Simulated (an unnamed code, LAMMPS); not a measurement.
## Glassy 50P2O5-25K2O-25CaO (mol %) (76 atoms): where an added charge goes

Aim: add and remove one electron in glassy 50P2O5-25K2O-25CaO (mol %) (76 atoms), with atoms held and relaxed, and read trapping energy and localisation.

Calculated with the unnamed code; Kohn-Sham DFT, LDA, PAW (set soft_2), plane waves.

### Step 1. Starting point

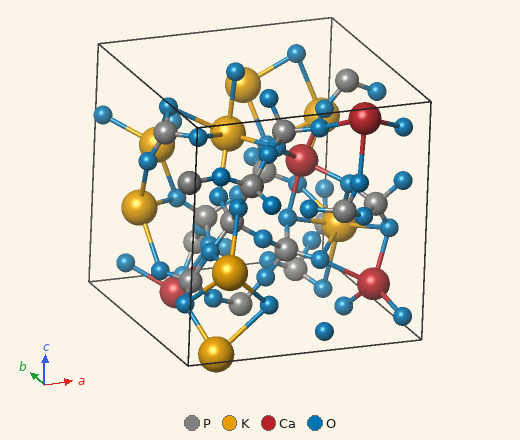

Start, viewed slightly off an axis; phosphorus grey, potassium orange, calcium red, oxygen blue. Bonds to atoms that aren't drawn are left out. Some periodic images of atoms are drawn too.

The cell holds 76 atoms: 16 P, 8 K, 4 Ca and 48 O. Cell: a = 10.507 Å, b = 10.507 Å, c = 10.507 Å, α = 90.0°, β = 90.0°, γ = 90.0°. 76 atoms (16 P, 8 K, 4 Ca, 48 O) placed at random at 2.56 g/cm³, melted at 4000 K for 10 ps at fixed volume with the Morse and Coulomb pair potential with partial charges (Pedone, Malavasi, Menziani, Cormack and Segre, J. Phys. Chem. B 110, 11780 (2006)). Quenched from 4000 K to 300 K at 8 K/ps and fixed volume, held 10 ps at zero pressure.

Limits known from the start: The quench rate of 8 K/ps is orders of magnitude faster than experiment, which tends to freeze in extra defects. The starting topology of bonds comes from the classical model, and needn't be the one that DFT or experiment would give. Sampling is at Γ alone, for a cell whose shortest periodic width is 11 Å.

### Step 2. Single point at the start

The forces at the start show how far the geometry lies from a minimum of this functional.

input.yaml reads:

```yaml
crystal:
  lattice:
    - [10.5067, 0.0, 0.0]
    - [0.0, 10.5067, 0.0]
    - [0.0, 0.0, 10.5067]
  atoms:
    - { symbol: P, position: [0.01812, 0.09703, 0.73289] }
    - { symbol: P, position: [0.9623, 0.89131, 0.17766] }
    - { symbol: P, position: [0.15937, 0.37071, 0.20692] }
    - { symbol: P, position: [0.84227, 0.46861, 0.94014] }
    - { symbol: P, position: [0.75974, 0.71395, 0.07112] }
    - { symbol: P, position: [0.38539, 0.76197, 0.31461] }
    - { symbol: P, position: [0.56437, 0.36607, 0.29768] }
    - { symbol: P, position: [0.5021, 0.29319, 0.82563] }
    - { symbol: P, position: [0.4421, 0.98136, 0.12569] }
    - { symbol: P, position: [0.31606, 0.34398, 0.44948] }
    - { symbol: P, position: [0.63102, 0.76216, 0.4793] }
    - { symbol: P, position: [0.66659, 0.04327, 0.56168] }
    - { symbol: P, position: [0.30485, 0.13908, 0.67241] }
    - { symbol: P, position: [0.08989, 0.51378, 0.78907] }
    - { symbol: P, position: [0.40986, 0.44365, 0.05809] }
    - { symbol: P, position: [0.87712, 0.22164, 0.5066] }
    - { symbol: K, position: [0.85175, 0.51062, 0.32194] }
    - { symbol: K, position: [0.86303, 0.74942, 0.69165] }
    - { symbol: K, position: [0.18082, 0.79842, 0.62795] }
    - { symbol: K, position: [0.39645, 0.60136, 0.71963] }
    - { symbol: K, position: [0.05306, 0.65646, 0.42735] }
    - { symbol: K, position: [0.54906, 0.81748, 0.83144] }
    - { symbol: K, position: [0.18246, 0.04154, 0.35613] }
    - { symbol: K, position: [0.1498, 0.07028, 0.00783] }
    - { symbol: Ca, position: [0.67202, 0.49298, 0.6155] }
    - { symbol: Ca, position: [0.74355, 0.05583, 0.93773] }
    - { symbol: Ca, position: [0.25381, 0.72244, 0.02779] }
    - { symbol: Ca, position: [0.87404, 0.20586, 0.17647] }
    - { symbol: O, position: [0.7799, 0.11427, 0.50251] }
    - { symbol: O, position: [0.96452, 0.92461, 0.31233] }
    - { symbol: O, position: [0.76264, 0.79328, 0.94786] }
    - { symbol: O, position: [0.6721, 0.27724, 0.27534] }
    - { symbol: O, position: [0.81248, 0.33814, 0.55696] }
    - { symbol: O, position: [0.44155, 0.31973, 0.37271] }
    - { symbol: O, position: [0.45705, 0.35076, 0.95005] }
    - { symbol: O, position: [0.27426, 0.403, 0.11203] }
    - { symbol: O, position: [0.75416, 0.47978, 0.82816] }
    - { symbol: O, position: [0.97501, 0.47414, 0.87804] }
    - { symbol: O, position: [0.6344, 0.69433, 0.12804] }
    - { symbol: O, position: [0.75204, 0.70959, 0.43175] }
    - { symbol: O, position: [0.35757, 0.65058, 0.23844] }
    - { symbol: O, position: [0.16583, 0.12839, 0.73053] }
    - { symbol: O, position: [0.30968, 0.47075, 0.51022] }
    - { symbol: O, position: [0.85625, 0.78392, 0.15663] }
    - { symbol: O, position: [0.40407, 0.56687, 0.99091] }
    - { symbol: O, position: [0.61221, 0.70629, 0.61252] }
    - { symbol: O, position: [0.57872, 0.99678, 0.08263] }
    - { symbol: O, position: [0.33451, 0.0032, 0.6359] }
    - { symbol: O, position: [0.51607, 0.39192, 0.72261] }
    - { symbol: O, position: [0.70869, 0.00563, 0.68923] }
    - { symbol: O, position: [0.39712, 0.20159, 0.77357] }
    - { symbol: O, position: [0.18452, 0.40796, 0.7956] }
    - { symbol: O, position: [0.91705, 0.00728, 0.10497] }
    - { symbol: O, position: [0.64492, 0.91219, 0.48642] }
    - { symbol: O, position: [0.08012, 0.49006, 0.21792] }
    - { symbol: O, position: [0.8293, 0.59492, 0.02431] }
    - { symbol: O, position: [0.61896, 0.21096, 0.85668] }
    - { symbol: O, position: [0.27348, 0.79544, 0.39487] }
    - { symbol: O, position: [0.42092, 0.87604, 0.22906] }
    - { symbol: O, position: [0.28937, 0.22735, 0.55048] }
    - { symbol: O, position: [0.38275, 0.10067, 0.17819] }
    - { symbol: O, position: [0.14925, 0.63017, 0.84963] }
    - { symbol: O, position: [0.95283, 0.15125, 0.84524] }
    - { symbol: O, position: [0.94868, 0.24346, 0.39027] }
    - { symbol: O, position: [0.01389, 0.95851, 0.71401] }
    - { symbol: O, position: [0.03437, 0.54869, 0.66201] }
    - { symbol: O, position: [0.81925, 0.36322, 0.034] }
    - { symbol: O, position: [0.0885, 0.25486, 0.1607] }
    - { symbol: O, position: [0.51242, 0.73752, 0.40362] }
    - { symbol: O, position: [0.22331, 0.33315, 0.33709] }
    - { symbol: O, position: [0.60988, 0.47053, 0.38909] }
    - { symbol: O, position: [0.5514, 0.13007, 0.55273] }
    - { symbol: O, position: [0.37167, 0.92959, 0.01115] }
    - { symbol: O, position: [0.08686, 0.84507, 0.12522] }
    - { symbol: O, position: [0.97017, 0.17483, 0.61038] }
    - { symbol: O, position: [0.50283, 0.41812, 0.17056] }
kpoints:
  mp_grid: { grid: [1, 1, 1] }
hamiltonian:
  xc: lda
scf:
  occupations: { method: gaussian, width: 0.025 }
output:
  forces: true
```

Launch:

```sh
dft run input.yaml --threads 4 --pin off --max-ram 8192MiB --backend cpu --events-out ev --progress --plain --runs-dir out
```

Numbers of over 12 decimals in the logs are rounded to 6 here.

The program printed:

```text
Engine: dft, x86_64-unknown-linux-gnu
Pseudopotentials: kind: paw
Pseudopotential: P, paw, valence charge 5, recommended cutoff 420 eV (normal), P.paw
Pseudopotential: K, paw, valence charge 9, recommended cutoff 420 eV (normal), K.paw
Pseudopotential: Ca, paw, valence charge 10, recommended cutoff 420 eV (normal), Ca.paw
Pseudopotential: O, paw, valence charge 6, recommended cutoff 420 eV (normal), O.paw
Functional definition: SPW92
  exchange = slater_x
  correlation = pw_c
Crystal: 76 atoms, lattice volume = 1159.842 Å³
Basis set: ecut = 420 eV, 22743 PW (Γ)
Bands: 316, of which v1, the nominal top of the filled ones, is band 240 counted from 1 (239 counted from 0)
Symmetry: 1 space group operations
Space group: P1 (ITA 1), of the structure as read, at distance tolerance 1.1e-4 Å
k-points: 1
Non-local potential: P, projectors of the file, l = 0: 2, l = 1: 2, l = 2: 2
Non-local potential: K, projectors of the file, l = 0: 3, l = 1: 2, l = 2: 2
Non-local potential: Ca, projectors of the file, l = 0: 3, l = 1: 2, l = 2: 2
Non-local potential: O, projectors of the file, l = 0: 2, l = 1: 2, l = 2: 1
PAW form: soft (Blöchl's): semilocal exchange-correlation on the pseudo side does not see the compensation charge
PAW frozen core: P, regenerated for the run's functional, and the local potential with it (the file was generated under x = pbe(κ = 0.804, μ = 0.219515), c = pbe(β = 0.066725))
PAW frozen core: K, regenerated for the run's functional, and the local potential with it (the file was generated under x = pbe(κ = 0.804, μ = 0.219515), c = pbe(β = 0.066725))
PAW frozen core: Ca, regenerated for the run's functional, and the local potential with it (the file was generated under x = pbe(κ = 0.804, μ = 0.219515), c = pbe(β = 0.066725))
PAW frozen core: O, regenerated for the run's functional, and the local potential with it (the file was generated under x = pbe(κ = 0.804, μ = 0.219515), c = pbe(β = 0.066725))
PAW one-centre angular grid: P, 110 points (default); XC on 64 Gauss nodes
PAW one-centre angular grid: K, 110 points (default); XC on 64 Gauss nodes
PAW one-centre angular grid: Ca, 110 points (default); XC on 64 Gauss nodes
PAW one-centre angular grid: O, 110 points (default); XC on 64 Gauss nodes
Initial density: superposition of atomic densities (neutral atoms: chi_scale 0, normalization atom), corrected by the library's trained network
Initial wavefunctions: pseudopotential atomic-orbital guess
Functional: x = slater, c = lda
SCF iter   1: F=—  HF=-57375.868658 eV  |F-HF|=—  |Δ(HF+E_count)|=         —  Δρ=1.20e-2  dr2=1.51e0  ethr=1.77e-3  ⟨swp⟩=9.0  Hψ=1848  notcnv=0  defer=51
preconditioner: auto → Resta (q_TF=auto, 2.355 Å⁻¹)  ε∞=3.2  [insulator: Δε(μ)=2.838 eV  Ē_g=15.710 eV  σ=0.025 eV  W_gap=1.00  n_scr=250 (ndim 8)  ℏωp=23.3 eV  f_vac=0.162  D(μ)=0.00/eV (n_scr^D=0)  ε∞_Penn≈3.2]
SCF iter   2: F=—  HF=-57375.461071 eV  |F-HF|=—  |Δ(HF+E_count)|=   4.08e-1  Δρ=4.04e-3  dr2=1.30e-1  ethr=3.14e-4  ⟨swp⟩=3.0  Hψ=553  notcnv=0  defer=71
SCF iter   3: F=—  HF=-57375.428270 eV  |F-HF|=—  |Δ(HF+E_count)|=   3.28e-2  Δρ=1.92e-3  dr2=4.51e-2  ethr=2.70e-5  ⟨swp⟩=3.0  Hψ=457  notcnv=0  defer=33
automatic band count: iteration 3 solves 278 bands in place of 316: the levels show a gap, and the empty bands left out lie too high to hold charge; the band table lists the bands solved (type scf.n_extra_bands for more)
SCF iter   4: F=—  HF=-57375.416158 eV  |F-HF|=—  |Δ(HF+E_count)|=   1.21e-2  Δρ=8.71e-4  dr2=8.21e-3  ethr=9.39e-6  ⟨swp⟩=3.0  Hψ=431  notcnv=0  defer=33
SCF iter   5: F=—  HF=-57375.414424 eV  |F-HF|=—  |Δ(HF+E_count)|=   1.73e-3  Δρ=2.49e-4  dr2=8.03e-4  ethr=1.71e-6  ⟨swp⟩=3.0  Hψ=481  notcnv=0  defer=33
SCF iter   6: F=—  HF=-57375.414468 eV  |F-HF|=—  |Δ(HF+E_count)|=   4.41e-5  Δρ=1.63e-4  dr2=2.55e-4  ethr=1.67e-7  ⟨swp⟩=3.0  Hψ=459  notcnv=0  defer=33
SCF iter   7: F=—  HF=-57375.414431 eV  |F-HF|=—  |Δ(HF+E_count)|=   3.71e-5  Δρ=4.47e-5  dr2=1.88e-5  ethr=5.32e-8  ⟨swp⟩=3.0  Hψ=444  notcnv=0  defer=33
SCF iter   8: F=—  HF=-57375.416209 eV  |F-HF|=—  |Δ(HF+E_count)|=   1.78e-3  Δρ=1.50e-5  dr2=2.58e-6  ethr=3.92e-9  ⟨swp⟩=3.0  Hψ=545  notcnv=0  defer=33
SCF iter   9: F=—  HF=-57375.416209 eV  |F-HF|=—  |Δ(HF+E_count)|=   3.44e-7  Δρ=7.43e-6  dr2=5.66e-7  ethr=5.37e-10  ⟨swp⟩=3.0  Hψ=567  notcnv=0  defer=33
SCF iter  10: F=-57375.416209 eV  HF=-57375.416209 eV  |F-HF|=1.54e-8  |Δ(HF+E_count)|=   1.56e-8  Δρ=2.27e-6  dr2=6.85e-8  ethr=2.08e-11  ⟨swp⟩=4.0  Hψ=1199  notcnv=0
SCF 1 converged in 10 iterations: F = -57375.416209 eV  dr2 = 6.85e-8
  greatest PAW one-centre occupation: 0.996 electrons in one spin orbital (limit 2), on the Ca atom at site 27 (counted from 0), in its partial waves of l = 0
SCF converged after 10 iterations
Free energy (F): -57375.416209 eV
Harris-Foulkes:  -57375.416209 eV  (|F-HF|=1.54e-8)
Internal energy: -57375.416209 eV  (E = F + TS)
E sigma→0 (E₀):  -57375.416209 eV
Fermi energy:    5.077412 eV
--- Per-component energies (eV) ---
  E_band       = -3306.496533
  E_kinetic    = 12880.953907
  E_local      = -33552.221261  (includes V_loc(G=0)·N_el)
  E_nonlocal   = 3306.380299
  E_hartree    = 11990.272114
  E_xc         = -6091.057587
  E_vxc        = -7474.560982  (∫ρ·V_xc dr)
  E_paw        = -24943.731147  (= ΣΔE_a)
  E_vpaw       = -2447.712341  (= ΣTr[D̂ρ^β])
  E_aug_tail   = 0.123412  (compensation charges beyond the density's cutoff)
  E_ewald      = -20975.858464
  E_core_change = 9.722518  (= ΣΔE_core)
  E_smearing   = -0.000000  (= −TS)
  E_closure    = -0.000000  (closes the sum)
  Σ components = -57375.416209   (vs F -57375.416209, Δ=0.00e0)
--- Forces (eV/Å), atoms counted from 1 ---
  atom   1  P     -1.63867779     1.06882640    -0.99621421
  atom   2  P     -0.46508685    -0.38709024    -0.90881340
  atom   3  P     -2.57068756     1.03207258    -1.22711616
  atom   4  P     -1.68108519     0.22719676    -1.05290651
  atom   5  P     -1.62322994     3.30250414    -3.49118415
  atom   6  P      0.27878291     0.66557008     0.98792695
  atom   7  P      2.39376015     1.80881526     3.79764297
  atom   8  P      5.31588990    -1.59446546    -2.50734819
  atom   9  P      0.97436081     2.81852667    -1.76774370
  atom  10  P      2.04667745     1.87561137     1.41973182
  atom  11  P      2.13853532     1.04847647     1.57000596
  atom  12  P     -4.59301278     1.75461615     1.08469624
  atom  13  P      0.49649706    -2.53434668    -0.33776112
  atom  14  P      1.62960133    -1.26460070    -0.44798382
[...]
atom  75  O      2.05283481    -1.12214071     1.26442161
  atom  76  O     -0.39535309     0.50367378    -1.37914574
  max |Σ_I F_I| component: 2.82e-5 eV/Å
```

Run time: 5.8 s. Hardware: 4 threads of Intel Xeon 6975P-C (Granite Rapids), shared host; peak memory 1.3 GiB; 18 s of CPU time.

The r.m.s. force at the start is 1.3 eV/Å.

(Continued in part 2 of 5.)

[Logs are printed without paths, hosts, clocks, repeated set-up lines and the standing remarks that a program may print on its own settings, such as how far it seeks lower states.]

[Hosts, paths, dates, database ids (printed as entryN), source tags and the programs' standing remarks are cut or masked in the printed files.]
